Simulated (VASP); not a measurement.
# Which axis? Three views of In₂Ni₃Se₂

In₂Ni₃Se₂ in the trigonal space group R3̄m, a = 5.343 Å and c = 14.123 Å. This is the relaxed structure, by AM05 in VASP.

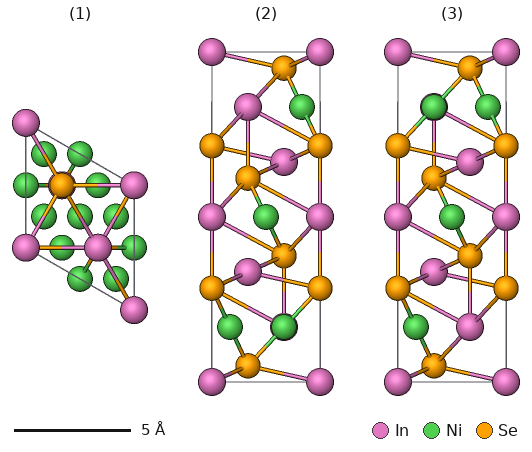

**Which panel looks down c?** Panel (1). Down c the outline of a hexagonal cell is a rhombus with angles of 60° and 120°, 5.34 Å on a side. The other two show rectangles of 4.63 by 14.12 Å, since a and b make an angle of 120° and so one of them is seen foreshortened.

Atoms that lie behind one another merge in such a view: the 39 balls drawn show at 21 places down a, 21 places down b and 17 places down c.

Cost of the run (VASP, cell relaxation, AM05, spin-polarised, In2Ni3Se2, 7 atoms, k-mesh 5×5×5, cutoff 520 eV): 5.3 min of wall time on 8 MPI ranks of AMD EPYC 7R43 (Zen 3), shared host.
